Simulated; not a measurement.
# AlIr6: one candidate of a structure search, part 2 of 3

Aim: relax a trial structure of AlIr6 and see where it ends.

DFT PBE, scalar-relativistic, plane waves, PAW. The steps go on from the part before.

### Step 3. A loose first relaxation

Edit input.yaml of step 2 so:

```diff
@@ -26 +26,6 @@
   eigenvalues: true
+relax:
+  adjacent_minimum: "off"
+  f_tol: 0.04
+  max_steps: 70
+  cell: { stress_tol: 0.4 }
```

Started as:

```sh
$ dft run input.yaml --threads 1 --pin off --max-ram 2048MiB --backend cpu --events-out ev --progress --plain --runs-dir out
```

Output:

```text
Warning: RAYON_NUM_THREADS=1 ignored (pool sized by the plan → 1); use --threads N
Engine: dft, aarch64-unknown-linux-gnu
Pseudopotentials: kind: paw
Pseudopotential: Al, paw, valence charge 3, recommended cutoff 420 eV (normal), Al.paw
Pseudopotential: Ir, paw, valence charge 17, recommended cutoff 420 eV (normal), Ir.paw
Functional definition: PBE
  parameter kappa = 0.804
  parameter beta = 0.06672455060314922
  exchange = pbe_x(kappa = kappa, mu = beta*pi^2/3)
  correlation = pbe_c(beta = beta)
Crystal: 7 atoms, lattice volume = 94.404 Å³
Basis set: ecut = 420 eV, 1839 PW (Γ), exchange–correlation on 64×64×64 points (8 copies of the dense FFT grid, shifted against one another)
Bands: 63, of which v1, the nominal top of the filled ones, is band 53 counted from 1 (52 counted from 0)
Symmetry: 48 space group operations
Space group: Pm-3m (ITA 221), of the structure as read, at distance tolerance 4.6e-5 Å
k-points: 10 of 64
Non-local potential: Al, projectors of the file, l = 0: 2, l = 1: 2, l = 2: 1
Non-local potential: Ir, projectors of the file, l = 0: 3, l = 1: 2, l = 2: 2, l = 3: 1
PAW form: soft (Blöchl's): semilocal exchange-correlation on the pseudo side does not see the compensation charge
PAW one-centre angular grid: Al, 110 points (default); XC on 64 Gauss nodes
PAW one-centre angular grid: Ir, 590 points (default); XC on 64 Gauss nodes
Initial density: superposition of atomic densities (neutral atoms: chi_scale 0, normalization atom), corrected by the library's trained network
Initial wavefunctions: pseudopotential atomic-orbital guess
Functional: x = pbe(κ = 0.804, μ = 0.2195149727645171), c = pbe(β = 0.06672455060314922)
SCF iter   1: F=—  HF=-72043.013813 eV  |F-HF|=—  |Δ(HF+E_count)|=         —  Δρ=4.81e-2  dr2=8.51e-1  ethr=1.77e-3  ⟨swp⟩=5.9  Hψ=2709  notcnv=0  defer=2
preconditioner: auto → LDOS  [insulator: Δε(μ)=0.140 eV  Ē_g=11.285 eV  σ=0.100 eV  W_gap=0.67  n_scr=32 (ndim 8)  ℏωp=28.9 eV  f_vac=0.021  D(μ)=1.06/eV (n_scr^D=6)  ε∞_Penn≈7.5  β→1.0]
SCF iter   2: F=—  HF=-72043.374391 eV  |F-HF|=—  |Δ(HF+E_count)|=   3.61e-1  Δρ=1.13e-2  dr2=1.48e-1  ethr=8.10e-4  ⟨swp⟩=2.6  Hψ=1105  notcnv=0  defer=31
preconditioner: auto → Kerker (q_TF=auto, 2.777 Å⁻¹)  [metal: Δε(μ)=0.074 eV  Ē_g=11.231 eV  σ=0.100 eV  W_gap=0.36  n_scr=32 (ndim 8)  ℏωp=28.9 eV  f_vac=0.001  D(μ)=2.39/eV (n_scr^D=18)  β→0.5]
SCF iter   3: F=—  HF=-72043.323906 eV  |F-HF|=—  |Δ(HF+E_count)|=   5.05e-2  Δρ=4.17e-3  dr2=1.32e-2  ethr=1.41e-4  ⟨swp⟩=2.1  Hψ=967  notcnv=0  defer=31
SCF iter   4: F=—  HF=-72043.326468 eV  |F-HF|=—  |Δ(HF+E_count)|=   2.56e-3  Δρ=8.03e-4  dr2=8.90e-4  ethr=1.26e-5  ⟨swp⟩=2.0  Hψ=877  notcnv=0  defer=31
SCF iter   5: F=—  HF=-72043.326585 eV  |F-HF|=—  |Δ(HF+E_count)|=   1.17e-4  Δρ=2.26e-4  dr2=7.85e-5  ethr=8.48e-7  ⟨swp⟩=2.0  Hψ=779  notcnv=0  defer=31
SCF iter   6: F=—  HF=-72043.326434 eV  |F-HF|=—  |Δ(HF+E_count)|=   1.51e-4  Δρ=5.55e-5  dr2=3.48e-6  ethr=7.47e-8  ⟨swp⟩=2.0  Hψ=767  notcnv=0  defer=31
SCF iter   7: F=—  HF=-72043.326434 eV  |F-HF|=—  |Δ(HF+E_count)|=   2.65e-7  Δρ=1.53e-5  dr2=3.14e-7  ethr=3.31e-9  ⟨swp⟩=2.0  Hψ=782  notcnv=0  defer=31
SCF iter   8: F=-72043.326434 eV  HF=-72043.326434 eV  |F-HF|=1.40e-8  |Δ(HF+E_count)|=   6.46e-9  Δρ=5.02e-6  dr2=3.80e-8  ethr=9.52e-11  ⟨swp⟩=10.5  Hψ=2517  notcnv=0
SCF 1 converged in 8 iterations: F = -72043.326434 eV  dr2 = 3.80e-8
relax step   1: F+E_penalty+E_count = -72043.32643447 eV  Δ(F+E_penalty+E_count) = +0.000e0 eV  max|allowed force component| = 4.555e1 eV/Å  Δτ_max = 0.0000 Å  P = +539.871 GPa  Ω = 94.404 Å³  (8 SCF iters, dr2 threshold 1.00e-7 eV, accepted)
Crystal: 7 atoms, lattice volume = 108.892 Å³
Basis set: ecut = 420 eV, 2103 PW (Γ), exchange–correlation on 64×64×64 points (8 copies of the dense FFT grid, shifted against one another)
Initial density: handed on by an earlier stage of this run
Initial wavefunctions: those handed on with the density
SCF iter   1: F=—  HF=-72085.420222 eV  |F-HF|=—  |Δ(HF+E_count)|=         —  Δρ=4.92e-2  dr2=4.97e0  ethr=3.10e-3  ⟨swp⟩=5.8  Hψ=2281  notcnv=0
preconditioner: auto → Resta (q_TF=auto, 2.712 Å⁻¹)  ε∞=9.1  [insulator: Δε(μ)=0.156 eV  Ē_g=9.463 eV  σ=0.100 eV  W_gap=0.55  n_scr=32 (ndim 8)  ℏωp=26.9 eV  f_vac=0.001  D(μ)=6.01/eV (n_scr^D=56)  ε∞_Penn≈9.1]
SCF iter   2: F=—  HF=-72084.612241 eV  |F-HF|=—  |Δ(HF+E_count)|=   8.08e-1  Δρ=1.99e-2  dr2=9.11e-1  ethr=3.10e-3  ⟨swp⟩=2.0  Hψ=1094  notcnv=0  defer=22
SCF iter   3: F=—  HF=-72084.419816 eV  |F-HF|=—  |Δ(HF+E_count)|=   1.92e-1  Δρ=2.86e-3  dr2=2.25e-2  ethr=8.68e-4  ⟨swp⟩=2.2  Hψ=976  notcnv=0  defer=25
SCF iter   4: F=—  HF=-72084.414834 eV  |F-HF|=—  |Δ(HF+E_count)|=   4.98e-3  Δρ=1.06e-3  dr2=1.59e-3  ethr=2.14e-5  ⟨swp⟩=2.1  Hψ=946  notcnv=0  defer=25
SCF iter   5: F=—  HF=-72084.414516 eV  |F-HF|=—  |Δ(HF+E_count)|=   3.17e-4  Δρ=2.23e-4  dr2=5.85e-5  ethr=1.52e-6  ⟨swp⟩=2.0  Hψ=870  notcnv=0  defer=25
SCF iter   6: F=—  HF=-72084.414407 eV  |F-HF|=—  |Δ(HF+E_count)|=   1.09e-4  Δρ=6.68e-5  dr2=7.11e-6  ethr=5.57e-8  ⟨swp⟩=2.0  Hψ=878  notcnv=0  defer=25
SCF iter   7: F=-72084.414409 eV  HF=-72084.414409 eV  |F-HF|=6.75e-8  |Δ(HF+E_count)|=   2.06e-6  Δρ=1.92e-5  dr2=5.41e-7  ethr=6.67e-10  ⟨swp⟩=9.1  Hψ=2683  notcnv=0
the search or the solves at the SCF's close seem to have found levels that the self-consistency loop had missed (the run counts 2). By its estimate they hold under 1e-12 electrons; where the run keeps them, the occupations were computed again with them
SCF 2 converged in 7 iterations: F = -72084.414409 eV  dr2 = 5.41e-7
relax step   2: F+E_penalty+E_count = -72084.41440940 eV  Δ(F+E_penalty+E_count) = -4.109e1 eV  max|allowed force component| = 2.076e1 eV/Å  Δτ_max = 0.0895 Å  P = +302.678 GPa  Ω = 108.892 Å³  energy of the carried Pulay correction = -2.377e-2 eV  (7 SCF iters, dr2 threshold 7.00e-7 eV, accepted)
Crystal: 7 atoms, lattice volume = 124.846 Å³
Basis set: ecut = 420 eV, 2469 PW (Γ), exchange–correlation on 64×64×64 points (8 copies of the dense FFT grid, shifted against one another)
iter 1 solved again at ethr=4.93e-4 eV; its pass at ethr=3.10e-3 eV (dr2=5.18e-1 eV) is discarded
SCF iter   1: F=—  HF=-72109.868059 eV  |F-HF|=—  |Δ(HF+E_count)|=         —  Δρ=2.06e-2  dr2=5.00e-1  ethr=4.93e-4  ⟨swp⟩=1.0  Hψ=2642  notcnv=0
preconditioner: auto → LDOS  [metal: Δε(μ)=0.021 eV  Ē_g=8.262 eV  σ=0.100 eV  W_gap=0.12  n_scr=32 (ndim 8)  ℏωp=25.1 eV  f_vac=0.015  D(μ)=3.42/eV (n_scr^D=26)  β→1.0]
SCF iter   2: F=—  HF=-72109.804583 eV  |F-HF|=—  |Δ(HF+E_count)|=   6.35e-2  Δρ=1.12e-2  dr2=1.84e-1  ethr=4.76e-4  ⟨swp⟩=2.2  Hψ=1203  notcnv=0
SCF iter   3: F=—  HF=-72109.751961 eV  |F-HF|=—  |Δ(HF+E_count)|=   5.26e-2  Δρ=1.78e-3  dr2=3.50e-3  ethr=1.75e-4  ⟨swp⟩=2.1  Hψ=1113  notcnv=0  defer=26
SCF iter   4: F=—  HF=-72109.751434 eV  |F-HF|=—  |Δ(HF+E_count)|=   5.28e-4  Δρ=3.78e-4  dr2=2.61e-4  ethr=3.33e-6  ⟨swp⟩=2.0  Hψ=999  notcnv=0  defer=26
SCF iter   5: F=—  HF=-72109.751486 eV  |F-HF|=—  |Δ(HF+E_count)|=   5.23e-5  Δρ=1.53e-4  dr2=4.80e-5  ethr=2.49e-7  ⟨swp⟩=2.0  Hψ=920  notcnv=0  defer=26
SCF iter   6: F=—  HF=-72109.751480 eV  |F-HF|=—  |Δ(HF+E_count)|=   5.76e-6  Δρ=3.11e-5  dr2=1.54e-6  ethr=4.57e-8  ⟨swp⟩=2.0  Hψ=901  notcnv=0  defer=26
SCF iter   7: F=-72109.751481 eV  HF=-72109.751481 eV  |F-HF|=2.15e-8  |Δ(HF+E_count)|=   5.61e-7  Δρ=6.38e-6  dr2=4.94e-8  ethr=6.67e-10  ⟨swp⟩=8.7  Hψ=2380  notcnv=0
the search or the solves at the SCF's close seem to have found levels that the self-consistency loop had missed (the run counts 3). By its estimate they hold under 1e-12 electrons; where the run keeps them, the occupations were computed again with them
SCF 3 converged in 7 iterations: F = -72109.751481 eV  dr2 = 4.94e-8
relax step   3: F+E_penalty+E_count = -72109.75148097 eV  Δ(F+E_penalty+E_count) = -2.534e1 eV  max|allowed force component| = 3.006e0 eV/Å  Δτ_max = 0.0332 Å  P = +173.531 GPa  Ω = 124.846 Å³  energy of the carried Pulay correction = -4.634e-2 eV  (7 SCF iters, dr2 threshold 7.00e-7 eV, accepted)
[... from here on, the SCF cycles and remarks between the steps are left out ...]
relax step   4: F+E_penalty+E_count = -72123.75163923 eV  Δ(F+E_penalty+E_count) = -1.400e1 eV  max|allowed force component| = 6.637e-1 eV/Å  Δτ_max = 0.0108 Å  P = +94.291 GPa  Ω = 141.867 Å³  energy of the carried Pulay correction = -6.714e-2 eV  (7 SCF iters, dr2 threshold 7.00e-7 eV, accepted)
relax step   5: F+E_penalty+E_count = -72131.41861919 eV  Δ(F+E_penalty+E_count) = -7.667e0 eV  max|allowed force component| = 4.030e-3 eV/Å  Δτ_max = 0.0086 Å  P = +36.312 GPa  Ω = 161.269 Å³  energy of the carried Pulay correction = -8.757e-2 eV  (6 SCF iters, dr2 threshold 7.00e-7 eV, accepted)
relax step   6: F+E_penalty+E_count = -72133.19074228 eV  Δ(F+E_penalty+E_count) = -1.772e0 eV  max|allowed force component| = 1.194e-1 eV/Å  Δτ_max = 0.0054 Å  P = +3.119 GPa  Ω = 176.250 Å³  energy of the carried Pulay correction = -1.014e-1 eV  (6 SCF iters, dr2 threshold 7.00e-7 eV, accepted)
relax step   7: F+E_penalty+E_count = -72133.20436145 eV  Δ(F+E_penalty+E_count) = -1.362e-2 eV  max|allowed force component| = 9.192e-2 eV/Å  Δτ_max = 0.0003 Å  P = +0.082 GPa  Ω = 177.776 Å³  energy of the carried Pulay correction = -1.028e-1 eV  (5 SCF iters, dr2 threshold 7.00e-7 eV, accepted)
relax step   8: F+E_penalty+E_count = -72133.20446013 eV  Δ(F+E_penalty+E_count) = -9.868e-5 eV  max|allowed force component| = 5.899e-2 eV/Å  Δτ_max = 0.0002 Å  P = +0.015 GPa  Ω = 177.804 Å³  energy of the carried Pulay correction = -1.028e-1 eV  (3 SCF iters, dr2 threshold 5.28e-7 eV, accepted)
relax step   9: F+E_penalty+E_count = -72133.20454338 eV  Δ(F+E_penalty+E_count) = -8.325e-5 eV  max|allowed force component| = 6.701e-4 eV/Å  Δτ_max = 0.0004 Å  P = -0.007 GPa  Ω = 177.804 Å³  energy of the carried Pulay correction = -1.028e-1 eV  (3 SCF iters, dr2 threshold 2.17e-7 eV, accepted)
relax step  10: F+E_penalty+E_count = -72136.67092659 eV  Δ(F+E_penalty+E_count) = -3.466e0 eV  max|allowed force component| = 1.928e-1 eV/Å  Δτ_max = 0.0000 Å  P = +24.881 GPa  Ω = 177.804 Å³  stress off target by 2.49e1 GPa  SCF on the basis re-selected at this cell (its energy is not comparable with the rows above)  (7 SCF iters)
relax step  11: F+E_penalty+E_count = -72138.21068261 eV  Δ(F+E_penalty+E_count) = -1.540e0 eV  max|allowed force component| = 9.128e-2 eV/Å  Δτ_max = 0.0063 Å  P = +11.289 GPa  Ω = 191.790 Å³  energy of the carried Pulay correction = -6.210e-3 eV  (6 SCF iters, dr2 threshold 7.00e-7 eV, accepted)
relax step  12: F+E_penalty+E_count = -72138.76776255 eV  Δ(F+E_penalty+E_count) = -5.571e-1 eV  max|allowed force component| = 9.067e-2 eV/Å  Δτ_max = 0.0105 Å  P = -1.567 GPa  Ω = 213.054 Å³  energy of the carried Pulay correction = -2.024e-2 eV  (6 SCF iters, dr2 threshold 7.00e-7 eV, accepted)
relax step  13: F+E_penalty+E_count = -72138.78485435 eV  Δ(F+E_penalty+E_count) = -1.709e-2 eV  max|allowed force component| = 2.603e-2 eV/Å  Δτ_max = 0.0002 Å  P = -0.199 GPa  Ω = 210.282 Å³  energy of the carried Pulay correction = -1.852e-2 eV  (4 SCF iters, dr2 threshold 7.00e-7 eV, accepted)
iter 1 solved again at ethr=1.62e-7 eV; its pass at ethr=3.10e-3 eV (dr2=1.70e-4 eV) is discarded
SCF iter   1: F=—  HF=-72138.775532 eV  |F-HF|=—  |Δ(HF+E_count)|=         —  Δρ=6.87e-4  dr2=6.69e-5  ethr=1.62e-7  ⟨swp⟩=3.4  Hψ=3832  notcnv=0
preconditioner: auto → LDOS  [metal: Δε(μ)=0.103 eV  Ē_g=4.703 eV  σ=0.100 eV  W_gap=0.47  n_scr=56 (ndim 8)  ℏωp=19.3 eV  f_vac=0.156  D(μ)=5.19/eV (n_scr^D=26)  β→1.0]
SCF iter   2: F=—  HF=-72138.794288 eV  |F-HF|=—  |Δ(HF+E_count)|=   1.88e-2  Δρ=9.22e-5  dr2=4.66e-5  ethr=6.37e-8  ⟨swp⟩=2.7  Hψ=970  notcnv=0
SCF iter   3: F=—  HF=-72138.794232 eV  |F-HF|=—  |Δ(HF+E_count)|=   5.65e-5  Δρ=3.67e-5  dr2=1.89e-6  ethr=4.44e-8  ⟨swp⟩=2.0  Hψ=856  notcnv=0
SCF iter   4: F=—  HF=-72138.794275 eV  |F-HF|=—  |Δ(HF+E_count)|=   4.30e-5  Δρ=1.06e-5  dr2=4.49e-7  ethr=1.80e-9  ⟨swp⟩=2.0  Hψ=908  notcnv=0
SCF iter   5: F=—  HF=-72138.794275 eV  |F-HF|=—  |Δ(HF+E_count)|=   1.90e-7  Δρ=3.47e-6  dr2=5.09e-8  ethr=4.28e-10  ⟨swp⟩=2.1  Hψ=932  notcnv=0
SCF iter   6: F=-72138.794275 eV  HF=-72138.794275 eV  |F-HF|=2.23e-9  |Δ(HF+E_count)|=   8.59e-9  Δρ=6.96e-7  dr2=1.24e-9  ethr=4.27e-12  ⟨swp⟩=3.0  Hψ=2405  notcnv=0
SCF 14 converged in 6 iterations: F = -72138.794275 eV  dr2 = 1.24e-9
relax step  14: F+E_penalty+E_count = -72138.79427504 eV  Δ(F+E_penalty+E_count) = -9.421e-3 eV  max|allowed force component| = 2.565e-2 eV/Å  Δτ_max = 0.0000 Å  P = -0.188 GPa  Ω = 210.282 Å³  stress off target by 1.88e-1 GPa  SCF on the basis re-selected at this cell (its energy is not comparable with the rows above)  (6 SCF iters)
basis re-selected at this cell: Δ(F+E_penalty+E_count) = -9.421e-3 eV, ΔP = +0.011 GPa vs the last step (what re-selecting the basis moved, of the pressure what is left beyond the Pulay correction that the steps carried, after the strain that the cell walked since its last selection, with what the two solves' SCF thresholds leave and, on support functions, any second-order correction that the steps lacked; it is no measure of the basis error at this ecutwfc). This SCF's stress stands 1.88e-1 GPa from its target on what of the cell is left free (relax.cell.stress_tol is 4.00e-1 GPa) and its largest allowed force component is 2.57e-2 eV/Å (relax.f_tol is 4.00e-2 eV/Å): within both
SCF converged after 6 iterations
Free energy (F): -72138.794275 eV
Harris-Foulkes:  -72138.794275 eV  (|F-HF|=2.23e-9)
Internal energy: -72138.768335 eV  (E = F + TS)
E sigma→0 (E₀):  -72138.781305 eV
Entropy (-TS):   -0.025940 eV (-3.706 meV/atom)
Fermi energy:    8.624844 eV
--- Per-component energies (eV) ---
  E_band       = -2156.948945
  E_kinetic    = 3736.568803
  E_local      = -19711.725777  (includes V_loc(G=0)·N_el)
  E_nonlocal   = 459.121536
  E_hartree    = 8281.767034
  E_xc         = -1630.171779
  E_vxc        = -1805.359470  (∫ρ·V_xc dr)
  E_paw        = -55810.093474  (= ΣΔE_a)
  E_vpaw       = -1399.087861  (= ΣTr[D̂ρ^β])
  E_aug_tail   = 0.000395  (compensation charges beyond the density's cutoff)
  E_ewald      = -7464.235072
  E_smearing   = -0.025940  (= −TS)
  E_closure    = 0.000000  (closes the sum)
  Σ components = -72138.794275   (vs F -72138.794275, Δ=0.00e0)
--- Forces (eV/Å), atoms counted from 1 ---
  atom   1  Al    -0.00000000    -0.00000000     0.00000000
  atom   2  Ir     0.02565035     0.00000000     0.00000000
  atom   3  Ir    -0.02565035    -0.00000000    -0.00000000
  atom   4  Ir    -0.00000000     0.00000000     0.02565035
  atom   5  Ir     0.00000000    -0.00000000    -0.02565035
  atom   6  Ir     0.00000000    -0.02565035     0.00000000
  atom   7  Ir    -0.00000000     0.02565035    -0.00000000
  max |Σ_I F_I| component: 4.51e-17 eV/Å
--- Stress (GPa, compression-positive) ---
       -0.187987       0.000000       0.000000
        0.000000      -0.187987       0.000000
        0.000000       0.000000      -0.187987
  P = ⅓ Tr σ = -0.1880 GPa (-1.880 kbar)
--- Band table (eV; the first three rows and the last of 10) ---
  k-point 0: bands = ["-83.7328", "-83.6502", "-83.6502", "-83.6087", "-83.6087", "-83.6087", "-41.7805", "-41.1150", "-41.1150", "-40.7559", "-40.7559", "-40.7559", "-40.5222", "-40.5222", "-40.5222", "-40.3435", "-40.3435", "-40.3435", "-40.2170", "-40.2170", "-40.2170", "-40.0728", "-40.0728", "-40.0728", "-0.6650", "3.0018", "3.0018", "3.0018", "3.0543", "4.3178", "4.3178", "4.3178", "4.5280", "4.5280", "4.8652", "4.9779", "4.9779", "5.0422", "5.0422", "5.0422", "5.5009", "6.8261", "6.8261", "6.8261", "7.1408", "7.1408", "7.1408", "7.2665", "7.2665", "7.2665", "8.5348", "8.5348", "9.0831", "9.5462", "9.5462", "9.5462", "9.6543", "9.6543", "10.6970", "10.6970", "10.6970", "11.1310", "11.7797"]
  k-point 1: bands = ["-83.7270", "-83.6639", "-83.6502", "-83.6087", "-83.6087", "-83.6007", "-41.7310", "-41.2589", "-41.1150", "-40.7494", "-40.7494", "-40.6151", "-40.5471", "-40.5471", "-40.5223", "-40.3435", "-40.3233", "-40.3233", "-40.2637", "-40.2028", "-40.2028", "-40.0890", "-40.0890", "-40.0728", "-0.4116", "2.5409", "3.1141", "3.1141", "3.2721", "3.9296", "3.9296", "4.3537", "4.6227", "4.6416", "4.7709", "4.9604", "4.9648", "5.0513", "5.1000", "5.4437", "5.4437", "6.6500", "6.6500", "6.8205", "6.9701", "7.0014", "7.0014", "7.3609", "7.7035", "7.7035", "8.3691", "8.5343", "8.8529", "9.2147", "9.2862", "9.2862", "9.7346", "10.0653", "10.5279", "10.5279", "10.6971", "10.8797", "11.9433"]
  k-point 2: bands = ["-83.7191", "-83.6776", "-83.6502", "-83.6087", "-83.6087", "-83.5950", "-41.6538", "-41.3973", "-41.1150", "-40.7419", "-40.7419", "-40.5693", "-40.5693", "-40.5223", "-40.4568", "-40.3613", "-40.3435", "-40.3085", "-40.3085", "-40.1782", "-40.1782", "-40.1137", "-40.1137", "-40.0728", "-0.0725", "2.0289", "3.4105", "3.4105", "3.4699", "3.4699", "3.6470", "4.4038", "4.4091", "4.6625", "4.7803", "4.8048", "4.9247", "4.9564", "5.0800", "5.7999", "5.7999", "6.4079", "6.4079", "6.6738", "6.9981", "7.0148", "7.0148", "7.7057", "8.0735", "8.1838", "8.1838", "8.2921", "8.5338", "8.7604", "8.7604", "9.3123", "9.7943", "9.8321", "10.5530", "10.5530", "10.6971", "11.8811", "11.9129"]
  k-point 9: bands = ["-83.6776", "-83.6776", "-83.6776", "-83.6644", "-83.5811", "-83.5811", "-41.3927", "-41.3927", "-41.3927", "-41.0259", "-40.6078", "-40.6078", "-40.6078", "-40.3148", "-40.3148", "-40.2784", "-40.2784", "-40.2784", "-40.2551", "-40.2551", "-40.2551", "-40.1631", "-40.1631", "-40.1631", "1.9775", "2.5351", "2.5351", "2.5351", "2.9212", "2.9212", "2.9212", "4.0051", "4.5493", "5.1785", "5.1785", "5.1785", "5.3422", "5.3422", "5.4742", "5.6938", "5.6938", "5.6938", "6.6896", "6.6896", "6.6896", "6.8372", "6.8372", "6.8372", "7.8113", "7.8113", "8.0635", "8.0635", "8.0635", "9.2513", "9.2513", "9.2513", "9.5666", "9.5666", "9.5666", "9.8142", "9.9132", "9.9132", "13.2498"]
--- Relaxed structure (12 steps of the walk, 12 accepted, 2 SCFs on fresh bases) ---
  F+E_penalty+E_count = -72138.79427504 eV   max|allowed force component| = 2.565e-2 eV/Å   (the final SCF, on the basis selected at the relaxed cell)
  cell:  # Å, volume = 210.2824 Å³
    - [5.946584914117921, 3.334266216220402e-33, -3.530871564709931e-33]
    - [-3.599081583573647e-33, 5.946584914117921, 3.209883240645393e-34]
    - [-2.2469182684517754e-33, 3.209883240645393e-34, 5.946584914117921]
  atoms:
    - { symbol: Al, position: [6.837187500171855e-19, -1.9729197761689826e-19, -4.345525886303244e-19] }
    - { symbol: Ir, position: [0.8016280541056833, 0.49999999999999994, 0.49999999999999994] }
    - { symbol: Ir, position: [0.19837194589431661, 0.49999999999999994, 0.49999999999999994] }
    - { symbol: Ir, position: [0.49999999999999994, 0.49999999999999994, 0.8016280541056833] }
    - { symbol: Ir, position: [0.49999999999999994, 0.49999999999999994, 0.19837194589431661] }
    - { symbol: Ir, position: [0.49999999999999994, 0.19837194589431661, 0.49999999999999994] }
    - { symbol: Ir, position: [0.49999999999999994, 0.8016280541056833, 0.49999999999999994] }
```

Wall time 64 s (1 thread of Arm Neoverse V2, shared host); peak memory 0.45 GiB.

Step by step:

| step | E - E(step 1) (eV/cell) | largest force component (eV/Å) | pressure (GPa) | volume (Å³) |
| --- | --- | --- | --- | --- |
| 1 | 0.0000 | 45.5536 | 539.87 | 94.40 |
| 2 | -41.0880 | 20.7585 | 302.68 | 108.89 |
| 3 | -66.4250 | 3.0065 | 173.53 | 124.85 |
| 4 | -80.4252 | 0.6637 | 94.29 | 141.87 |
| 5 | -88.0922 | 0.0040 | 36.31 | 161.27 |
| 6 | -89.8643 | 0.1194 | 3.12 | 176.25 |
| 7 | -89.8779 | 0.0919 | 0.08 | 177.78 |
| 8 | -89.8780 | 0.0590 | 0.01 | 177.80 |
| 9 | -89.8781 | 0.0007 | -0.01 | 177.80 |
| 10 | -93.3445 | 0.1928 | 24.88 | 177.80 |
| 11 | -94.8842 | 0.0913 | 11.29 | 191.79 |
| 12 | -95.4413 | 0.0907 | -1.57 | 213.05 |
| 13 | -95.4584 | 0.0260 | -0.20 | 210.28 |
| 14 | -95.4678 | 0.0256 | -0.19 | 210.28 |

Step 1 is the start. Steps 10, 14 each repeat the geometry before them on a plane-wave basis chosen anew, so the energy can jump there without any move.

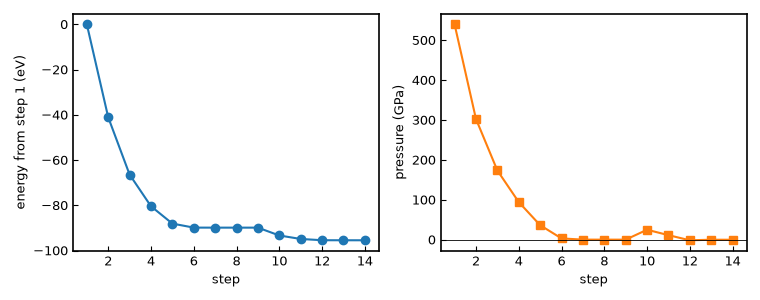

Energy and pressure along the relaxation.

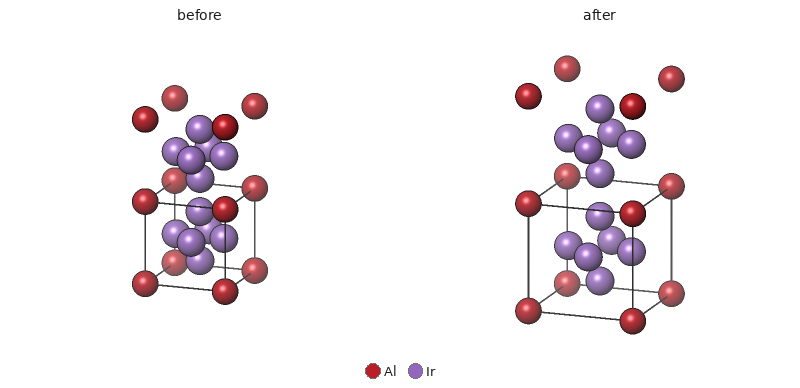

The structure before (left) and after (right) the relaxation, drawn at the same scale.

|  | before | after | change |
| --- | --- | --- | --- |
| a (Å) | 4.553 | 5.947 | +30.6 % |
| b (Å) | 4.553 | 5.947 | +30.6 % |
| c (Å) | 4.553 | 5.947 | +30.6 % |
| volume (Å³/atom) | 13.49 | 30.04 | +122.7 % |
| shortest distance (Å) | 1.837 | 2.359 | +28.5 % |
| space group (0.01 Å) | Pm-3m | Pm-3m | same |

Forces and stress were held to the start's 48 operations: a distortion of lower symmetry was not tested.

[end of part 2 of 3]
